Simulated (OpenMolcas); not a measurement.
# KT3/def2-TZVPD (RICD fitting) run of C2H5N (N-methylmethanimine)

We compute the energy of C2H5N (N-methylmethanimine). 

Program for the calculation: OpenMolcas 26.06.

9 further runs of the same task are left out: 9 set aside as unsound or not needed.

**Experimental background.**

From NIST CCCBDB, for the gas: dipole moment 1.53 D.

The runs below are set against these values where they give the same quantity.

**1. Starting point**

C2H5N: 8 atoms, total charge 0, spin state singlet. As SMILES, `C=NC`. The coordinates come from a PBE0-D4/def2-TZVP relaxation.

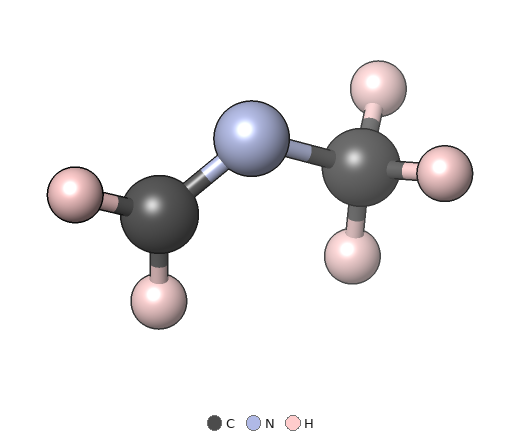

The structure, seen from a chosen angle (carbon dark grey, nitrogen light blue, hydrogen pink).

**2. A single-point energy at KT3/def2-TZVPD (RICD fitting)**

Contents of coord.xyz:

```xyz
8

C     -0.710300     0.748600    -0.789300
N      0.446000     0.313400    -0.558400
C      0.623700    -0.564000     0.568100
H     -1.585200     0.492200    -0.173900
H     -0.872600     1.413800    -1.636900
H     -0.302900    -0.759200     1.127700
H      1.036200    -1.514100     0.218000
H      1.365100    -0.130600     1.244700
```

Contents of job.inp:

```
&GATEWAY
 BASLIB=$CurrDir
 COORD=coord.xyz
 BASIS=def2-TZVPD
 GROUP=NoSym
 RICD

&SEWARD

&SCF
 KSDFT=KT3
 THRESHOLDS=1e-09 1e-06 1e-06 1e-05
 PRORBITALS=1 1
```

The basis set def2-TZVPD is read from a file made from the Basis Set Exchange's data (not shown).

Launch:

```sh
export MOLCAS_MEM=1860
pymolcas job.inp > job.log
```

What it wrote:

```text
--- Start Module: gateway ---

                                              &GATEWAY

                       available to each process: 1.9 GB of memory, 1 thread

 Basis Set     1 Label: C.DEF2-TZVPD
 Basis set is read from library:.
 basistype.tbl is not found

 Basis Set     2 Label: N.DEF2-TZVPD
 Basis set is read from library:.
 basistype.tbl is not found

 Basis Set     3 Label: C.DEF2-TZVPD
 Basis set is read from library:.
 basistype.tbl is not found

 Basis Set     4 Label: H.DEF2-TZVPD
 Basis set is read from library:.
 basistype.tbl is not found

++    Symmetry information:
      ---------------------

                    Character Table for C1

                             E
                    a        1  x, y, xy, Rz, z, xz, Ry, yz, Rx, I
--

++    Basis set information:
      ----------------------

      Basis set label: C.DEF2-TZVPD.........

      Electronic valence basis set:
      ------------------
      Associated Effective Charge   6.000000 au
      Associated Actual Charge      6.000000 au
      Nuclear Model: Point charge

      Shell  nPrim  nBasis  Cartesian Spherical Contaminant
         s      12       6        X
         p       6       3        X
         d       3       3                 X
         f       1       1                 X

      Basis set label: N.DEF2-TZVPD.........

      Electronic valence basis set:
      ------------------
      Associated Effective Charge   7.000000 au
      Associated Actual Charge      7.000000 au
      Nuclear Model: Point charge

      Shell  nPrim  nBasis  Cartesian Spherical Contaminant
         s      12       6        X
         p       6       3        X
         d       3       3                 X
         f       1       1                 X

      Basis set label: C.DEF2-TZVPD.........

      Electronic valence basis set:
      ------------------
      Associated Effective Charge   6.000000 au
      Associated Actual Charge      6.000000 au
      Nuclear Model: Point charge

      Shell  nPrim  nBasis  Cartesian Spherical Contaminant
         s      12       6        X
         p       6       3        X
         d       3       3                 X
         f       1       1                 X

      Basis set label: H.DEF2-TZVPD.........

      Electronic valence basis set:
      ------------------
      Associated Effective Charge   1.000000 au
      Associated Actual Charge      1.000000 au
      Nuclear Model: Point charge

      Shell  nPrim  nBasis  Cartesian Spherical Contaminant
         s       5       3        X
         p       2       2        X
--

++    Molecular structure info:
      -------------------------

                    ************************************************
                    **** Cartesian Coordinates / bohr, angstrom ****
                    ************************************************

     Center  Label                x              y              z                     x              y              z
        1      C1              -1.342272       1.414649      -1.491561             -0.710300       0.748600      -0.789300
        2      N2               0.842818       0.592240      -1.055223              0.446000       0.313400      -0.558400
        3      C3               1.178622      -1.065806       1.073553              0.623700      -0.564000       0.568100
        4      H4              -2.995594       0.930123      -0.328623             -1.585200       0.492200      -0.173900
        5      H5              -1.648975       2.671695      -3.093293             -0.872600       1.413800      -1.636900
        6      H6              -0.572398      -1.434680       2.131044             -0.302900      -0.759200       1.127700
        7      H7               1.958134      -2.861234       0.411960              1.036200      -1.514100       0.218000
        8      H8               2.579665      -0.246798       2.352142              1.365100      -0.130600       1.244700

                    ***************************************
                    *    InterNuclear Distances / bohr    *
                    ***************************************

               1 C1            2 N2            3 C3            4 H4            5 H5            6 H6
    1 C1       0.000000
    2 N2       2.375156        0.000000
    3 C3       4.368910        2.719112        0.000000
    4 H4       2.078620        3.921163        4.834657        0.000000
    5 H5       2.059072        3.832348        6.271110        3.534098        0.000000
    6 H6       4.672756        4.032808        2.078564        4.184989        6.731644        0.000000
    7 H7       5.727063        3.914466        2.066134        6.281901        7.477389        3.375485
    8 H8       5.737251        3.915452        2.066031        6.297234        7.486772        3.375715

               7 H7            8 H8
    7 H7       0.000000
    8 H8       3.314496        0.000000

                    *******************************************
                    *    InterNuclear Distances / angstrom    *
                    *******************************************

               1 C1            2 N2            3 C3            4 H4            5 H5            6 H6
    1 C1       0.000000
    2 N2       1.256878        0.000000
    3 C3       2.311928        1.438892        0.000000
    4 H4       1.099958        2.074990        2.558390        0.000000
    5 H5       1.089614        2.027991        3.318529        1.870164        0.000000
    6 H6       2.472716        2.134070        1.099929        2.214601        3.562232        0.000000
    7 H7       3.030631        2.071446        1.093351        3.324239        3.956864        1.786230
    8 H8       3.036023        2.071968        1.093296        3.332353        3.961829        1.786351

               7 H7            8 H8
    7 H7       0.000000
    8 H8       1.753956        0.000000

                    **************************************
                    *    Valence Bond Angles / degree    *
                    **************************************
                          Atom centers                 Phi
                      2 N2       1 C1       4 H4       123.25
                      2 N2       1 C1       5 H5       119.43
                      4 H4       1 C1       5 H5       117.33
                      1 C1       2 N2       3 C3       117.94
                      2 N2       3 C3       6 H6       113.73
                      2 N2       3 C3       7 H7       109.01
                      2 N2       3 C3       8 H8       109.06
                      6 H6       3 C3       7 H7       109.06
                      6 H6       3 C3       8 H8       109.07
                      7 H7       3 C3       8 H8       106.67

           ***************************************************************
           *              Valence Dihedral Angles / degree               *
           ***************************************************************
                    Atom centers                       Phi1     Phi2     Theta
           3 C3       2 N2       1 C1       4 H4        117.94   123.25     0.06
           3 C3       2 N2       1 C1       5 H5        117.94   119.43  -179.93
           1 C1       2 N2       3 C3       6 H6        117.94   113.73    -0.42
           1 C1       2 N2       3 C3       7 H7        117.94   109.01   121.51
           1 C1       2 N2       3 C3       8 H8        117.94   109.06  -122.39
--

            Nuclear Potential Energy             72.51325428 au

--- Stop Module: gateway /rc=_RC_ALL_IS_WELL_ ---

--- Start Module: seward ---

                                              &SEWARD

                       available to each process: 1.9 GB of memory, 1 thread

               SEWARD will generate:
                  Multipole Moment integrals up to order  2
                  Kinetic Energy integrals
                  Nuclear Attraction integrals (point charge)
                  One-Electron Hamiltonian integrals
                  Velocity integrals
                  Orbital angular momentum around (  0.2127   0.2679  -0.4253 )
                  Velocity quadrupole around (  0.2127   0.2679  -0.4253 )
                  RI decomposed two-electron repulsion integrals stored Cholesky style
                   - acCD auxiliary basis
                   - CD Threshold:   1.00E-04

                   Integrals are discarded if absolute value <: 1.00E-14
                   Integral cutoff threshold is set to       <: 1.00E-16

            Nuclear Potential Energy             72.51325428 au

      Basis set specifications :
      Symmetry species         a
      Basis functions          156

--- Stop Module: seward /rc=_RC_ALL_IS_WELL_ ---
--- Module seward spent 2 seconds ---

--- Start Module: scf ---

                                                &SCF

                       available to each process: 1.9 GB of memory, 1 thread

++    Input section:
      --------------

      Header of the integral files:

      Cartesian coordinates in angstrom:
      -----------------------------------------------------
      No.  Label        X            Y            Z
      -----------------------------------------------------
       1   C1        -0.71030000   0.74860000  -0.78930000
       2   N2         0.44600000   0.31340000  -0.55840000
       3   C3         0.62370000  -0.56400000   0.56810000
       4   H4        -1.58520000   0.49220000  -0.17390000
       5   H5        -0.87260000   1.41380000  -1.63690000
       6   H6        -0.30290000  -0.75920000   1.12770000
       7   H7         1.03620000  -1.51410000   0.21800000
       8   H8         1.36510000  -0.13060000   1.24470000
      -----------------------------------------------------
      Nuclear repulsion energy =   72.51325428
--

++    Orbital specifications:
      -----------------------

      Symmetry species               1
                                     a
      Frozen orbitals                0
      Occupied orbitals             12
      Secondary orbitals           144
      Deleted orbitals               0
      Total number of orbitals     156
      Number of basis functions    156
--

      Molecular charge                           0.000

      Numerical integration parameters
      --------------------------------
      Radial quadrature type:                         MHL
      Size of radial grid:                            75
      Lebedev angular grid:                           29
      Angular grid pruned with the crowding factor:  3.00E+00
                                 and fading factor:  6.00E+00
      Screening threshold for integral computation:   1.00E-11
      Radial quadrature accuracy:                     1.00E-25
      Maximum batch size:                             128
      AO values are stored on disk
      The same grid will be used for all iterations.

      DFT functional specifications
      -----------------------------
      Using Libxc version: 6.2.2
      Please cite the following reference:
      S. Lehtola, C. Steigemann, M. J.T. Oliveira, and M. A.L. Marques.,  SoftwareX 7, 1–5 (2018) doi:10.1016/j.softx.2017.11.002

      * Keal and Tozer, version 3

++    Optimization specifications:
      ----------------------------

      SCF Algorithm: LK-RI/DF
      LK screening threshold:                     4.50E-02
      Local-Exchange (LK) algorithm.
       - the density matrix is decomposed
      D(i)-D(i-1) density differences are used
      Number of density matrices in core                 5
      Maximum number of NDDO SCF iterations            400
      Maximum number of HF SCF iterations              400
      Threshold for SCF energy change             1.00E-09
      Threshold for density matrix                1.00E-06
      Threshold for Fock matrix                   1.00E-06
      Threshold for linear dependence             1.00E-09
      Threshold at which DIIS is turned on        1.50E-01
      Maximum depth in the DIIS procedure                5
      Maximum depth in the BFGS Hessian update          30
      Threshold at which QNR/C2DIIS is turned on  7.50E-02
      Threshold for Norm(delta) (QNR/C2DIIS)      1.00E-05
      All orbitals punched on: SCFORB
--

      Input vectors read from INPORB
      Orbital file label: *Guess orbitals

++ Convergence information
                                   KT3        iterations: Energy and convergence statistics

Iter     Tot. KT3        One-elec.       Two-elec.     Energy      Max Dij or  Max Fij      DNorm      TNorm      AccCon     Time
         Energy          Energy          Energy        Change      Delta Norm                                                in Sec.
   1  -135.668376109  -341.733675499   133.552045106   0.00E+00    7.54E-01*   2.90E-01*    4.03E+00   1.61E+02   None         1.
   2  -135.334437009  -346.515578548   138.667887254   3.34E-01*   2.76E-01*   1.01E-01*    2.83E+00   1.63E+02   EDIIS        1.
   3  -136.042341069  -347.042820643   138.487225290  -7.08E-01*   6.01E-01*   8.62E-02*    1.21E+00   1.64E+02   EDIIS        1.
   4  -135.778401956  -340.901493657   132.609837417   2.64E-01*   2.07E-01*   3.59E-02*    2.42E+00   1.60E+02   EDIIS        1.
   5  -136.073201602  -343.883007287   135.296551401  -2.95E-01*   6.53E-02*   2.22E-02*    4.60E-01   1.62E+02   EDIIS        1.
   6  -136.096651369  -345.348972295   136.739066642  -2.34E-02*   1.46E-02*   6.93E-03*    1.61E-01   1.63E+02   c2DIIS       1.
   7  -136.098995336  -345.233839987   136.621590367  -2.34E-03*   2.78E-02*   4.13E-03*    6.08E-02   1.63E+02   QNRc2DIIS    1.
   8  -136.098369984  -345.016570592   136.404946324   6.25E-04*   1.98E-02*   1.09E-02*    7.65E-02   1.63E+02   QNRc2DIIS    1.
   9  -136.099202775  -345.028458829   136.416001769  -8.33E-04*   4.83E-03*   2.29E-03*    5.09E-02   1.63E+02   QNRc2DIIS    1.
  10  -136.099266461  -345.116330481   136.503809736  -6.37E-05*   1.73E-04*   4.29E-05*    2.11E-02   1.63E+02   QNRc2DIIS    1.
  11  -136.099266525  -345.116710260   136.504189451  -6.38E-08*   4.25E-05*   1.10E-05*    9.55E-04   1.63E+02   QNRc2DIIS    1.
  12  -136.099266528  -345.116468255   136.503947443  -3.49E-09*   1.47E-05*   2.96E-06*    2.06E-04   1.63E+02   QNRc2DIIS    1.
  13  -136.099266529  -345.116517522   136.503996709  -3.49E-10    3.59E-06    6.52E-07     7.86E-05   1.63E+02   QNRc2DIIS    1.

       Convergence after  13 Iterations
--

 *****************************************************************************************************************************
 *                                             SCF/KS-DFT Program, Final results                                             *
 *                                                       Final Results                                                       *
 *****************************************************************************************************************************

::    Total KS-DFT energy                            -136.0992665285
      One-electron energy                            -345.1165175220
      Two-electron energy                             136.5039967094
      Nuclear repulsion energy                         72.5132542841
      Kinetic energy (interpolated)                   136.2744808546
      Virial theorem                                    0.9987142543
      Total spin, S(S+1)                                0.0000000000
      Total spin, S                                     0.0000000000
      Max non-diagonal density matrix element           0.0000025055
      Max non-diagonal Fock matrix element              0.0000001478

      All orbitals with orbital energies smaller than  E(LUMO)+0.5 are printed

++    Molecular orbitals:
      -------------------

      Title: RKS-DFT orbitals

      Molecular orbitals for symmetry species 1: a

          Orbital            1         2         3         4         5         6         7         8         9        10
          Energy          -14.2968  -10.1838  -10.1692   -0.8711   -0.6655   -0.5403   -0.4381   -0.4202   -0.3969   -0.3427
          Occ. No.          2.0000    2.0000    2.0000    2.0000    2.0000    2.0000    2.0000    2.0000    2.0000    2.0000

          Orbital           11        12        13        14        15        16        17        18        19        20
          Energy           -0.2780   -0.2247   -0.0525   -0.0097    0.0136    0.0363    0.0537    0.0659    0.0768    0.0916
          Occ. No.          2.0000    2.0000    0.0000    0.0000    0.0000    0.0000    0.0000    0.0000    0.0000    0.0000

          Orbital           21        22        23        24        25        26        27        28        29        30
          Energy            0.0962    0.1236    0.1324    0.1394    0.1551    0.1790    0.1901    0.1976    0.2064    0.2223
          Occ. No.          0.0000    0.0000    0.0000    0.0000    0.0000    0.0000    0.0000    0.0000    0.0000    0.0000

          Orbital           31        32        33        34        35        36        37        38        39        40
          Energy            0.2419    0.2503    0.2521    0.2623    0.2667    0.2703    0.2837    0.2846    0.2994    0.3092
          Occ. No.          0.0000    0.0000    0.0000    0.0000    0.0000    0.0000    0.0000    0.0000    0.0000    0.0000

          Orbital           41        42        43        44        45        46        47        48        49        50
          Energy            0.3252    0.3497    0.3608    0.3904    0.3963    0.3998    0.4075    0.4205    0.4372    0.4456
          Occ. No.          0.0000    0.0000    0.0000    0.0000    0.0000    0.0000    0.0000    0.0000    0.0000    0.0000

--

++    Molecular charges:
      ------------------

      Mulliken charges per centre and basis function type
      ---------------------------------------------------

                C1      N2      C3      H4      H5      H6      H7      H8
      1s       3.2794  3.7538  3.1798  0.7666  0.8460  0.7906  0.8317  0.8317
      2px      0.8577  1.2084  1.1396  0.0133  0.0045  0.0371  0.0248  0.0313
      2pz      1.0191  1.0959  0.9071  0.0265  0.0255  0.0080  0.0163  0.0130
      2py      0.9357  1.0152  0.9792  0.0202  0.0221  0.0076  0.0236  0.0206
      3d2+     0.0236  0.0080  0.0281  0.0000  0.0000  0.0000  0.0000  0.0000
      3d1+     0.0407 -0.0061  0.0367  0.0000  0.0000  0.0000  0.0000  0.0000
      3d0      0.0027  0.0079  0.0263  0.0000  0.0000  0.0000  0.0000  0.0000
      3d1-     0.0121  0.0083  0.0257  0.0000  0.0000  0.0000  0.0000  0.0000
      3d2-     0.0163  0.0033  0.0162  0.0000  0.0000  0.0000  0.0000  0.0000
      4f3+     0.0020  0.0008  0.0003  0.0000  0.0000  0.0000  0.0000  0.0000
      4f2+     0.0016  0.0007  0.0013  0.0000  0.0000  0.0000  0.0000  0.0000
      4f1+     0.0010  0.0005  0.0003  0.0000  0.0000  0.0000  0.0000  0.0000
      4f0      0.0006  0.0005  0.0008  0.0000  0.0000  0.0000  0.0000  0.0000
      4f1-     0.0007  0.0006  0.0010  0.0000  0.0000  0.0000  0.0000  0.0000
      4f2-     0.0011  0.0006  0.0015  0.0000  0.0000  0.0000  0.0000  0.0000
      4f3-     0.0015  0.0006  0.0002  0.0000  0.0000  0.0000  0.0000  0.0000
      Total    6.1961  7.0989  6.3441  0.8266  0.8981  0.8432  0.8963  0.8967

      N-E     -0.1961 -0.0989 -0.3441  0.1734  0.1019  0.1568  0.1037  0.1033

      Total electronic charge=   24.000000

      Total            charge=   -0.000000
--

++    Molecular properties:
      ---------------------

      Charge (e):
                      =   -0.0000
      Dipole Moment (debye):
      Origin of the operator (angstrom)=    0.1125    0.1418   -0.2251
                   X= -1.1166E+00               Y= -3.0070E-01               Z=  7.4492E-01           Total=  1.3756E+00
      Quadrupole Moment (debye*angstrom):
      Origin of the operator (angstrom)=    0.1125    0.1418   -0.2251
                  XX= -1.9166E+01              XY= -1.4268E+00              XZ=  1.7423E+00              YY= -1.8900E+01
                  YZ= -7.1200E-01              ZZ= -1.9333E+01
      In traceless form (debye*angstrom)
                  XX= -4.9727E-02              XY= -2.1402E+00              XZ=  2.6135E+00              YY=  3.4963E-01
                  YZ= -1.0680E+00              ZZ= -2.9990E-01
--

--- Stop Module: scf /rc=_RC_ALL_IS_WELL_ ---
--- Module scf spent 14 seconds ---

.##################.
.# Happy landing! #.
.##################.

    Timing: Wall=17.56 User=15.78 System=1.53
```

Wall time 18 s (1 thread of Arm Neoverse V1, shared host); peak memory 0.19 GiB.

**3. Summary of results**

Level: KT3/def2-TZVPD (RICD fitting).

```
     quantity          value
 total energy  -136.09927 Eh
dipole moment         1.38 D
  HOMO energy       -6.12 eV
  LUMO energy       -1.43 eV
HOMO–LUMO gap        4.69 eV
```

In words: Mulliken charges run from -0.34 on C3 to +0.17 on H4; in a basis this large or diffuse they mean little. The measured dipole moment is 1.53 D (NIST CCCBDB); the computed value is 0.15 D (10 %) too low.
